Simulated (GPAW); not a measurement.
# CdI₂: how losses change with momentum transfer

CdI₂, trigonal, space group P3̄m1 (No. 164), a = 4.244 Å and c = 6.859 Å. GPAW computed the loss function with LDA in the random-phase approximation, with local fields, on 12 × 12 × 6 k-points and with Lorentzian lines of 0.20 eV full width. Each curve belongs to one momentum that the fast electron hands over, and is widened by a Gaussian of 0.8 eV, much as a spectrometer would do.

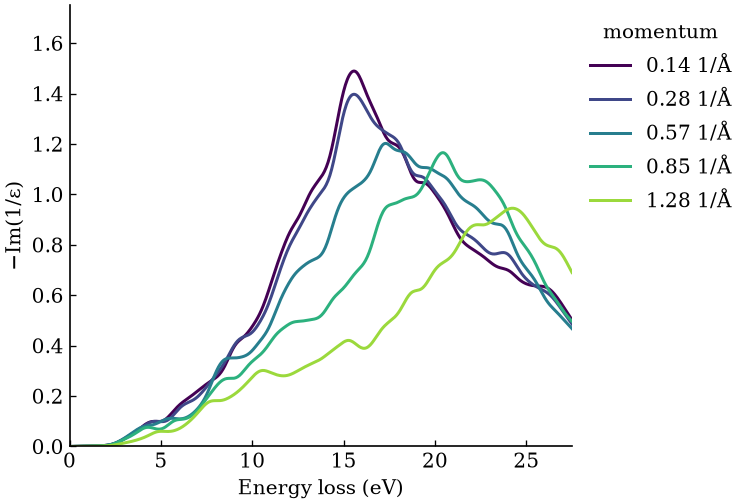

```
momentum (1/Å)  highest point (eV)  its height
          0.14                15.6        1.49
          0.28                15.6        1.40
          0.57                17.3        1.20
          0.85                20.5        1.17
          1.28                24.2        0.95
```

The highest point moves up with momentum, from 15.6 to 24.2 eV. Such a step can come from weight that passes from one maximum to another, rather than from one excitation that shifts. The momentum lies across the main axis.

Small ripples in the curves can come from the mesh.

Wall times in the study that this comes from, which may hold more runs than are used here (GPAW, LDA, CdI2, 3 atoms, cutoff 400 eV), all on 1 thread of Arm Neoverse V2, shared host:

| run | k-mesh | local-field cutoff | wall time |
| --- | --- | --- | --- |
| SCF | 6×6×4 | – | 7.5 s |
| states at fixed density | 12×12×6 | – | 4.7 min |
| loss spectrum | 12×12×6 | 80 eV | 4.4 min |

Each time is that of one step. Some steps read the files of earlier runs, which need not all be listed here.
